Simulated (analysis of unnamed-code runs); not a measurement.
# Levels of V_As(1) in a monolayer of As₂S₃

An As vacancy (V_As(1)) in a single layer of As₂S₃, cut from the P1̄ crystal, in a cell of 40 atoms before the defect (PBE). Dots mark filled levels, one electron each. The number in brackets tells inequivalent sites apart, in the order of the run's input.

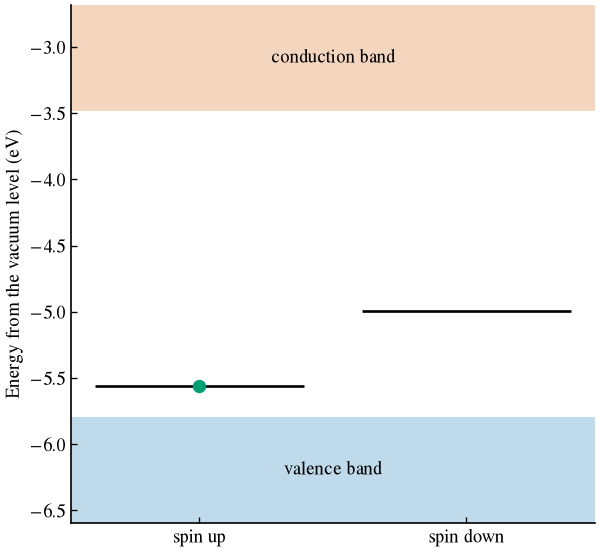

The host's gap runs from 5.79 to 3.48 eV below the vacuum, so it is 2.31 eV wide. PBE makes the gap too small as a rule. More than 0.15 eV from its edges the defect has one filled level, 0.23 eV (spin up) above the valence edge, and one empty one, 0.80 eV (spin down) above the valence edge. With a total moment of 1 μB the two spins have different levels. The neutral defect costs 1.60 eV under As-rich and 1.24 eV under S-rich conditions. Only a total moment of 1 μB was run, so a state with another moment may lie lower. One more level (one empty) lies closer to the band edges and is left out, since in such a cell it can't be told from the host's. The layer was cut from the bulk crystal; whether it can stand alone isn't tested. These are one-particle levels of the neutral defect at the zone centre; they show where charge could go, not at which Fermi level the charge changes.

Values given without a source come from calculations.

Wall times in the study that this comes from, which may hold more runs than are used here (cutoff 420 eV), all on 4 threads of Arm Neoverse V1, shared host:

| run | level | formula | atoms | k-mesh | wall time |
| --- | --- | --- | --- | --- | --- |
| cell relaxation | PBE | As2S3 | 10 | 4×6×1 | 3.6 min |
| SCF | PBE | As2S3 | 40 | 1×1×1 | 16 s |
| relaxation of atoms | PBE | As2S3 | 40 | 1×1×1 | 80 s |
| SCF and bands | PBE | As2S3 | 10 | 2×2×1 | 2.9 min |
| relaxation of atoms | PBE, spin-polarised | As5S8 | 39 | 1×1×1 | 18 min |
| SCF | PBE, spin-polarised | As5S8 | 39 | 1×1×1 | 3.3 min |
